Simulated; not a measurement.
## Optical response of AlN

Wanted: where AlN starts to absorb, how strongly, and its refractive index. The cell comes from an older database entry, whose edges can differ from later determinations, mostly by under a per cent.

Main program and level: unnamed code; DFT, PBE, plane-wave PAW, default files, scalar-relativistic, independent-particle optical response without local fields.

The database entry behind the starting cell differs from later determinations by our own check (inner coordinate u about 0.002 short), so it need not match the best structure at ambient conditions.

## (1) Starting point

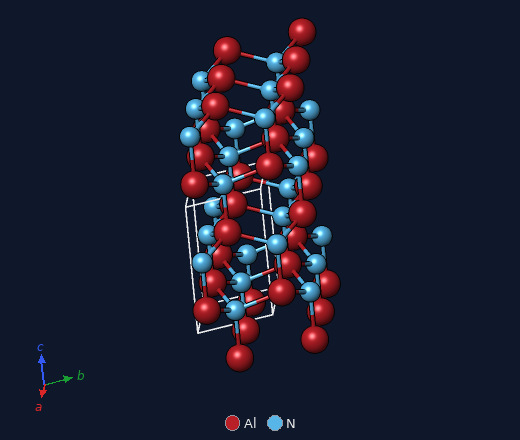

Start, viewed slightly off an axis; aluminium red, nitrogen blue. 3×2×2 cells are drawn. Some periodic images of atoms are drawn too.

## (2) Ground state and bands

The self-consistent density comes first; it also tells whether there is a gap, which decides the occupations and the need for a Drude term.

This step: DFT, PBE, plane-wave PAW, default files, scalar-relativistic, ground state.

The input, input.yaml:

```yaml
crystal:
  lattice:
    - [3.113, 0.0, 0.0]
    - [-1.5565, 2.695937082, 0.0]
    - [0.0, 0.0, 4.981]
  atoms:
    - { symbol: Al, position: [0.6666666667, 0.3333333333, 0.5] }
    - { symbol: Al, position: [0.3333333333, 0.6666666667, 0.0] }
    - { symbol: "N", position: [0.6666666667, 0.3333333333, 0.88] }
    - { symbol: "N", position: [0.3333333333, 0.6666666667, 0.38] }
kpoints:
  mp_grid: { grid: [8, 8, 5] }
  band_path:
    path:
      - [[0.0, 0.0, 0.0], [0.5, 0.0, 0.0], [0.33333333, 0.33333333, 0.0], [0.0, 0.0, 0.0], [0.0, 0.0, 0.5], [0.5, 0.0, 0.5], [0.33333333, 0.33333333, 0.5], [0.0, 0.0, 0.5]]
      - [[0.5, 0.0, 0.5], [0.5, 0.0, 0.0]]
      - [[0.33333333, 0.33333333, 0.0], [0.33333333, 0.33333333, 0.5]]
    npoints: 7
scf:
  occupations: { method: fermi_dirac, width: 0.05 }
  n_extra_bands: 8
hamiltonian:
  xc: pbe
  pseudopotentials: { kind: paw }
output:
  forces: true
  stress: true
  populations: true
  write_bands: true
  write_density: true
  write_potential: true
  elf: true
  volumetric_format: npy
```

Launch:

```console
> dft run input.yaml --threads 4 --pin off --max-ram 8192MiB --backend cpu --events-out ev --progress --plain --runs-dir out
```

Numbers of over 12 decimals in the logs are rounded to 6 here.

Output:

```text
scf.n_extra_bands = 8 over 8 filled bands (N_el = 16.0): the run solves 16 bands
Engine: dft, aarch64-unknown-linux-gnu
Pseudopotentials: kind: paw
Pseudopotential: Al, paw, valence charge 3, recommended cutoff 420 eV (normal), Al.paw
Pseudopotential: N, paw, valence charge 5, recommended cutoff 420 eV (normal), N.paw
Functional definition: PBE
  parameter kappa = 0.804
  parameter beta = 0.066725
  exchange = pbe_x(kappa = kappa, mu = beta*pi^2/3)
  correlation = pbe_c(beta = beta)
Crystal: 4 atoms, lattice volume = 41.803 Å³
Basis set: ecut = 420 eV, 809 PW (Γ), exchange–correlation on 48×48×72 points (8 copies of the dense FFT grid, shifted against one another)
Bands: 16, of which v1, the nominal top of the filled ones, is band 8 counted from 1 (7 counted from 0)
Symmetry: 12 space group operations
Space group: P63mc (ITA 186), of the structure as read, at distance tolerance 3.5e-5 Å
k-points: 30 of 320 (time reversal used)
Non-local potential: Al, projectors of the file, l = 0: 2, l = 1: 2, l = 2: 1
Non-local potential: N, projectors of the file, l = 0: 2, l = 1: 2, l = 2: 1
PAW form: soft (Blöchl's): semilocal exchange-correlation on the pseudo side does not see the compensation charge
PAW one-centre angular grid: Al, 110 points (default); XC on 64 Gauss nodes
PAW one-centre angular grid: N, 110 points (default); XC on 64 Gauss nodes
Initial density: superposition of atomic densities (neutral atoms: chi_scale 0, normalization atom), corrected by the library's trained network
Initial wavefunctions: pseudopotential atomic-orbital guess
Functional: x = pbe(κ = 0.804, μ = 0.219515), c = pbe(β = 0.066725)
SCF iter   1: F=—  HF=-1848.497417 eV  |F-HF|=—  |Δ(HF+E_count)|=         —  Δρ=8.37e-4  dr2=1.49e-4  ethr=1.77e-3  ⟨swp⟩=5.4  Hψ=2747  notcnv=0  defer=8
preconditioner: auto → none  [insulator: Δε(μ)=4.209 eV  Ē_g=15.377 eV  σ=0.050 eV  W_gap=1.00  n_scr=2 (ndim 8)  ℏωp=23.0 eV  f_vac=0.000  D(μ)=0.00/eV (n_scr^D=0)  ε∞_Penn≈3.2]
SCF iter   2: F=—  HF=-1848.497691 eV  |F-HF|=—  |Δ(HF+E_count)|=   2.74e-4  Δρ=4.07e-4  dr2=2.54e-5  ethr=9.29e-7  ⟨swp⟩=2.2  Hψ=882  notcnv=0  defer=26
SCF iter   3: F=—  HF=-1848.497549 eV  |F-HF|=—  |Δ(HF+E_count)|=   1.42e-4  Δρ=5.20e-5  dr2=4.14e-7  ethr=1.59e-7  ⟨swp⟩=2.0  Hψ=614  notcnv=0  defer=26
iter 4 did not close the SCF: its close was put off for the readings that it lacked (scf_convergence_deferred on its scf_iter line)
SCF iter   4: F=-1848.497550 eV  HF=-1848.497550 eV  |F-HF|=1.06e-8  |Δ(HF+E_count)|=   1.03e-6  Δρ=9.53e-6  dr2=1.82e-8  ethr=2.59e-9  ⟨swp⟩=2.6  Hψ=660  notcnv=0  defer=26
iter 5 did not close the SCF: its close was put off for the readings that it lacked (scf_convergence_deferred on its scf_iter line)
SCF iter   5: F=-1848.497550 eV  HF=-1848.497550 eV  |F-HF|=6.14e-11  |Δ(HF+E_count)|=   1.24e-8  Δρ=1.59e-6  dr2=4.20e-10  ethr=1.14e-10  ⟨swp⟩=3.0  Hψ=686  notcnv=0  defer=26
SCF iter   6: F=-1848.497550 eV  HF=-1848.497550 eV  |F-HF|=9.09e-13  |Δ(HF+E_count)|=  8.21e-11  Δρ=2.25e-7  dr2=8.98e-12  ethr=2.63e-12  ⟨swp⟩=7.3  Hψ=2684  notcnv=0
SCF 1 converged in 6 iterations: F = -1848.497550 eV  dr2 = 8.98e-12
  greatest PAW one-centre occupation: 0.788 electrons in one spin orbital (limit 2), on the N atom at site 3 (counted from 0), in its partial waves of l = 0
NSCF: frozen V_eff on 66 k-points
SCF converged after 6 iterations
Free energy (F): -1848.497550 eV
Harris-Foulkes:  -1848.497550 eV  (|F-HF|=9.09e-13)
Internal energy: -1848.497550 eV  (E = F + TS)
E sigma→0 (E₀):  -1848.497550 eV
Fermi energy:    9.245801 eV
--- Per-component energies (eV) ---
  E_band       = 30.375827
  E_kinetic    = 318.956837
  E_local      = -448.270675  (includes V_loc(G=0)·N_el)
  E_nonlocal   = 110.841169
  E_hartree    = 155.686047
  E_xc         = -203.726754
  E_vxc        = -215.996345  (∫ρ·V_xc dr)
  E_paw        = -1190.321097  (= ΣΔE_a)
  E_vpaw       = -46.527481  (= ΣTr[D̂ρ^β])
  E_aug_tail   = 0.000194  (compensation charges beyond the density's cutoff)
  E_ewald      = -591.663270
  E_smearing   = -0.000000  (= −TS)
  E_closure    = -0.000000  (closes the sum)
  Σ components = -1848.497550   (vs F -1848.497550, Δ=0.00e0)
--- Forces (eV/Å), atoms counted from 1 ---
  atom   1  Al    -0.00000000     0.00000000    -0.12919215
  atom   2  Al     0.00000000    -0.00000000    -0.12919215
  atom   3  N      0.00000000    -0.00000000     0.12917086
  atom   4  N     -0.00000000     0.00000000     0.12917086
  max |Σ_I F_I| component: 4.26e-5 eV/Å
--- Stress (GPa, compression-positive) ---
        3.194733       0.000000      -0.000000
        0.000000       3.194733       0.000000
       -0.000000       0.000000       4.777088
  P = ⅓ Tr σ = 3.7222 GPa (37.222 kbar)
--- Band table (eV; the first three rows and the last of 30) ---
  k-point 0: bands = [... 4 lower, 6.2906, 6.9400, 6.9400, 7.1196, 11.3323, 13.7884, 17.7301, 18.2932, ... 4 higher]
  k-point 1: bands = [... 4 lower, 6.3494, 6.3494, 6.8744, 6.8744, 12.0017, 13.8769, 17.4953, 18.2559, ... 4 higher]
  k-point 2: bands = [... 4 lower, 6.5062, 6.5062, 6.7067, 6.7067, 13.1399, 13.8474, 17.2791, 17.9078, ... 4 higher]
  k-point 29: bands = [... 4 lower, 3.3946, 3.9905, 6.0590, 6.3091, 13.6156, 14.4321, 15.5065, 15.7888, ... 4 higher]
--- Löwdin populations: 4 sites ---
  site symbol       q [e]
     0     Al      1.9021
     1     Al      1.9021
     2      N      6.0340
     3      N      6.0340
  spilling = 0.007988 (of n_electrons = 16.000000)
```

Wall time 1.2 s (4 threads of Arm Neoverse V1, shared host); peak memory 0.31 GiB; 4.1 s of CPU time.

Reading the cycles: dr2 is the Hartree energy of the density residual (eV), the measure of convergence; HF is the Harris–Foulkes estimate of the energy, which meets the free energy F at convergence.

Numbers from this step:

- free energy: -1848.4975 eV
- Fermi energy: 9.246 eV
- gap by band count: 4.213 eV
- electrons: 16
- symmetry operations: 12
- pressure: 3.722 GPa
- gap on the k-mesh: 4.213 eV
- volume: 41.80 Å³
- gap on the path: 4.213 eV
- least direct gap on the path: 4.213 eV

There is a gap, 4.21 eV on the path, so no carriers' term is needed. The cell is left with a pressure of 3.7 GPa and forces up to 0.13 eV/Å, as it stands unrelaxed at this level.

The electronic bands at the labelled points (eV, zero at the Fermi level; v1 is the highest filled band, c1 the lowest empty one):

| point | v4 | v3 | v2 | v1 | c1 | c2 | c3 | c4 |
| --- | --- | --- | --- | --- | --- | --- | --- | --- |
| Γ | -2.96 | -2.31 | -2.31 | -2.13 | 2.09 | 4.54 | 8.48 | 9.05 |
| M | -5.45 | -4.18 | -3.89 | -2.78 | 3.69 | 3.71 | 6.08 | 8.17 |
| K | -5.88 | -4.54 | -4.49 | -4.49 | 2.94 | 6.24 | 7.56 | 7.56 |
| Γ | -2.96 | -2.31 | -2.31 | -2.13 | 2.09 | 4.54 | 8.48 | 9.05 |
| A | -2.64 | -2.64 | -2.64 | -2.64 | 4.34 | 4.34 | 8.22 | 8.22 |
| L | -3.56 | -3.56 | -3.47 | -3.47 | 3.21 | 3.21 | 7.17 | 7.17 |
| H | -5.95 | -5.95 | -2.90 | -2.90 | 5.31 | 5.31 | 5.74 | 5.74 |
| A | -2.64 | -2.64 | -2.64 | -2.64 | 4.34 | 4.34 | 8.22 | 8.22 |
| jump to L | -3.56 | -3.56 | -3.47 | -3.47 | 3.21 | 3.21 | 7.17 | 7.17 |
| M | -5.45 | -4.18 | -3.89 | -2.78 | 3.69 | 3.71 | 6.08 | 8.17 |
| jump to K | -5.88 | -4.54 | -4.49 | -4.49 | 2.94 | 6.24 | 7.56 | 7.56 |
| H | -5.95 | -5.95 | -2.90 | -2.90 | 5.31 | 5.31 | 5.74 | 5.74 |

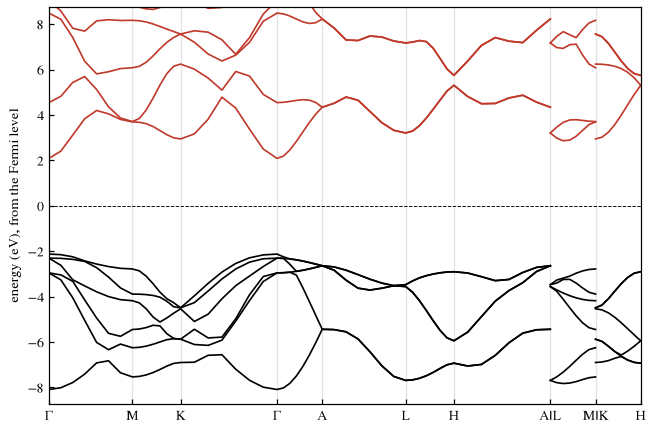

Electronic bands along the path; lines of filled and empty bands in two colours.

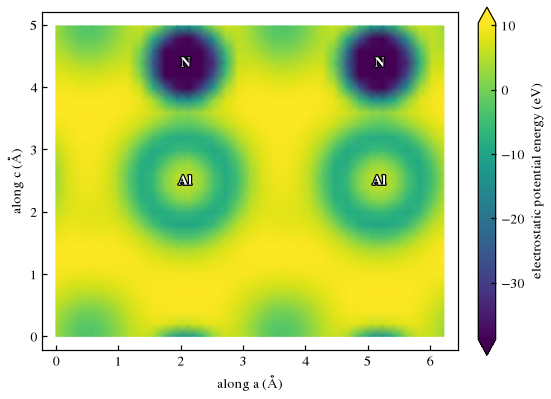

Electrostatic potential energy in the ac plane at fractional y = 0.333, with atoms of Al and N within 0.2 Å of it. With pseudopotentials it is smooth inside the atoms' cores, unlike the true potential.

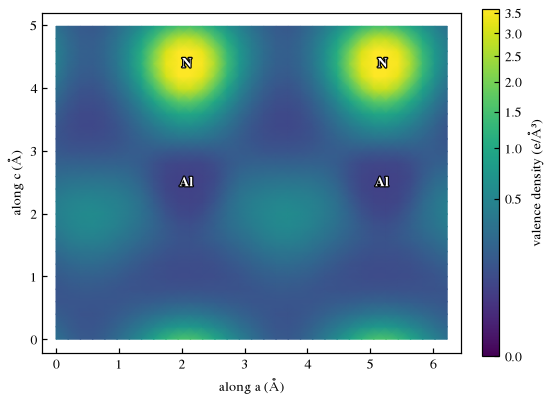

Valence density in the ac plane at fractional y = 0.333, with atoms of Al and N within 0.2 Å of it. It is the smooth field of the valence electrons, not physical close to the nuclei. The colour scale is stretched toward low values.

## (3) Spectrum

The spectrum is a sum over vertical transitions between filled and empty bands at the fixed density, so many empty bands are needed.

This step: DFT, PBE, plane-wave PAW, default files, scalar-relativistic, independent-particle optical response without local fields.

input.yaml, the sections that differ from step 2:

```yaml
kpoints:
  mp_grid: { grid: [8, 8, 5] }
scf:
  occupations: { method: fixed }
output:
  optics:
    e_range: [0, 20]
    de: 0.05
    sigma: 0.1
    nscf_kmesh: { grid: [12, 12, 6] }
    bands: { spectra_wanted_up_to: 20 }
# crystal, hamiltonian: as in step 2
```

Output:

```text
[...]
Crystal: 4 atoms, lattice volume = 41.803 Å³
Basis set: ecut = 420 eV, 809 PW (Γ)
Bands: 12, of which v1, the nominal top of the filled ones, is band 8 counted from 1 (7 counted from 0)
Symmetry: 12 space group operations
[...]
k-points: 30 of 320 (time reversal used)
[...]
SCF iter   1: F=—  HF=-1848.497351 eV  |F-HF|=—  |Δ(HF+E_count)|=         —  Δρ=8.31e-4  dr2=1.41e-4  ethr=1.77e-3  ⟨swp⟩=5.0  Hψ=1993  notcnv=0  defer=53
[...]
SCF iter   7: F=-1848.497750 eV  HF=-1848.497750 eV  |F-HF|=9.09e-13  |Δ(HF+E_count)|=  2.71e-11  Δρ=5.46e-8  dr2=7.34e-13  ethr=1.00e-12  ⟨swp⟩=3.4  Hψ=1330  notcnv=0
SCF 1 converged in 7 iterations: F = -1848.497750 eV  dr2 = 7.34e-13
[...]
NSCF: frozen V_eff on 76 k-points
output.optics: what the bands over the 31 summed would add to eps1, eps2 and the energy-loss function is held between a lower and an upper bound (8 Lanczos steps). eps1, eps2 and their loss function (loss_summed_bands) are given on every row as the summed bands alone make them. Along an axis, on a row where the two bounds hold the loss function to about 1 % of the greater of itself and 0.5 % of |1/eps|, its cell (loss_completed) is given, with the completed eps1 and eps2 that it is formed of (a cell that is left empty reads nan in the table and null in the record). The two bounds hold it so along every axis on all 401 rows up to 20.000 eV. [rest of the remark cut]
SCF converged after 7 iterations
Free energy (F): -1848.497750 eV
[...]
Internal energy: -1848.497750 eV  (E = F + TS)
E sigma→0 (E₀):  -1848.497750 eV
Fermi energy:    7.119498 eV
[...]
--- Band table (eV; the first three rows and the last of 30) ---
  k-point 0: bands = [... 4 lower, 6.2906, 6.9399, 6.9399, 7.1195, 11.3324, 13.7884, 17.7301, 18.2932]
  k-point 1: bands = [... 4 lower, 6.3493, 6.3493, 6.8744, 6.8744, 12.0017, 13.8769, 17.4953, 18.2558]
  k-point 2: bands = [... 4 lower, 6.5062, 6.5062, 6.7067, 6.7067, 13.1399, 13.8473, 17.2791, 17.9078]
  k-point 29: bands = [... 4 lower, 3.3945, 3.9905, 6.0589, 6.3090, 13.6156, 14.4321, 15.5065, 15.7888]
```

Run time: 14 s. Hardware: 4 threads; peak memory 0.68 GiB; 53 s of CPU time.

Numbers from this step:

```
electronic dielectric constant ε∞, mean over x, y and z (by symmetry where fewer were run) : 4.651
absorption onset, first axis (α over 10⁴ cm⁻¹, or the direct gap if that lies higher)      : 4.380 eV
main peak of Im epsilon, first axis                                                        : 7.959 eV
least direct gap on the mesh                                                               : 4.213 eV
bands summed                                                                               : 31
spectra valid up to                                                                        : 30.30 eV
program's estimate of the k-sum error in Im epsilon                                        : 0.12 %
electrons in the f-sum                                                                     : 12.42
```

The Im ε has structure finer than the step of the table below, so its rows give means over 1 eV, whole bins alone (the curve runs from 0 to 20 eV). Peaks (eV: height): E ∥ x or y 8.0: 10.0, 10.8: 7.49, 11.8: 6.00; E ∥ z 6.7: 10.2, 7.5: 10.1, 9.9: 7.65, 10.6: 6.32, 11.8: 7.90.

The Im ε by photon energy; means over each step:

| photon energy (eV) | E ∥ x or y | E ∥ z |
| --- | --- | --- |
| 3 | 0 | 0 |
| 4 | 0.0333 | 0.113 |
| 5 | 0.776 | 0.884 |
| 6 | 2.27 | 3.82 |
| 7 | 6.69 | 9.44 |
| 8 | 8.57 | 5.68 |
| 9 | 5.43 | 4.34 |
| 10 | 4.38 | 6.13 |
| 11 | 5.48 | 4.54 |
| 12 | 5.56 | 6.02 |
| 13 | 4.58 | 4.11 |
| 14 | 2.94 | 2.48 |
| 15 | 1.79 | 1.95 |
| 16 | 1.20 | 1.20 |
| 17 | 0.890 | 0.886 |
| 18 | 0.476 | 0.460 |
| 19 | 0.411 | 0.422 |

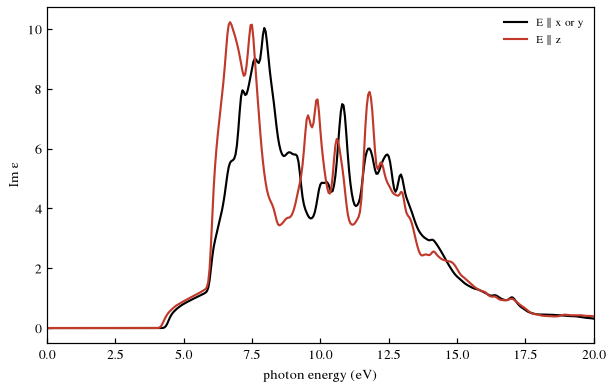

Im ε against photon energy.

Re ε against photon energy:

| photon energy (eV) | E ∥ x or y | E ∥ z |
| --- | --- | --- |
| 0 | 4.59 | 4.77 |
| 2 | 4.80 | 5.02 |
| 4 | 5.78 | 6.23 |
| 6 | 9.16 | 11.9 |
| 8 | 2.51 | 0.0629 |
| 10 | 2.28 | -0.126 |
| 12 | -0.318 | -1.67 |
| 14 | -1.86 | -1.53 |
| 16 | -1.33 | -1.32 |
| 18 | -0.669 | -0.666 |
| 20 | -0.166 | -0.130 |

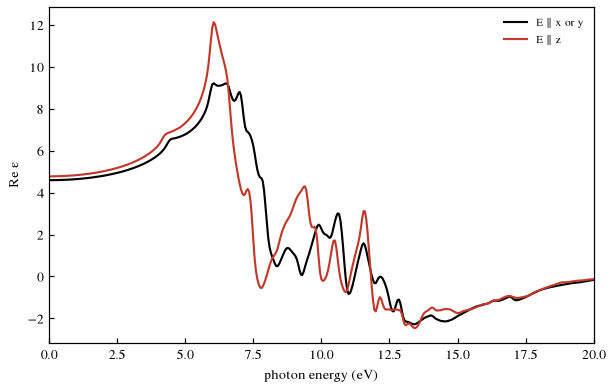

Re ε against photon energy.

[end of part 1 of 2]

[Logs are printed without paths, hosts, clocks, repeated set-up lines and the standing remarks that a program may print on its own settings, such as how far it seeks lower states.]

[Hosts, paths, dates, database ids (printed as entryN), source tags and the programs' standing remarks are cut or masked in the printed files.]
